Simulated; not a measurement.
# Atoms in EuCd₂Sb₂

EuCd₂Sb₂, trigonal, space group P3̄m1 (No. 164), with a = 4.637 Å and c = 7.330 Å. Cell and atoms were relaxed with LDA.

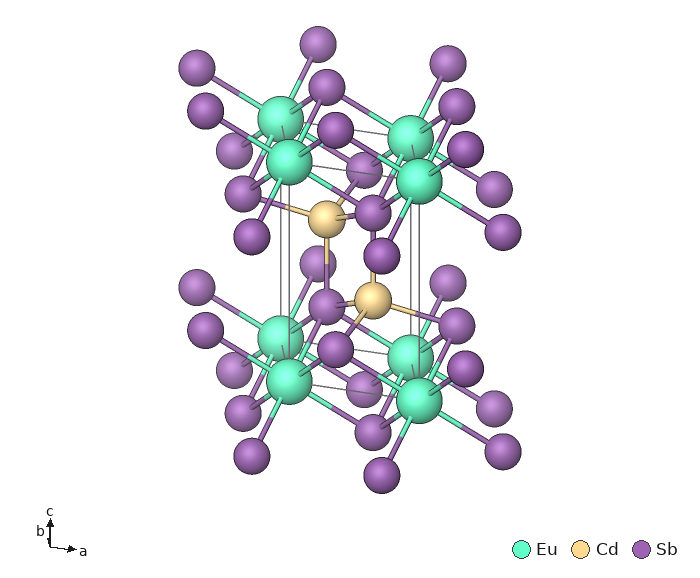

The frame is the conventional cell. Atoms beyond the cell are drawn where they complete the neighbours of those inside.

Around each Eu lie six Sb, at the corners of an octahedron, 3.20 Å away. Around each Cd lie four Sb, at the corners of a tetrahedron, 2.82–2.92 Å away. The EuSb₆ octahedra share edges with one another. The CdSb₄ tetrahedra share edges and corners with one another. Each Sb is bound to four Cd and three Eu. Taken together, the bonds run through the whole crystal in three dimensions.

With 1 formula unit in a cell of 136.5 Å³ the density is 7.55 g/cm³.

Cost of the run (cell relaxation, LDA, spin-polarised, EuCd2Sb2, 5 atoms, k-mesh 12×12×6, cutoff 420 eV): 4 min of wall time on 4 threads of Intel Xeon at 2.50GHz (Skylake/Cascade Lake), shared host.
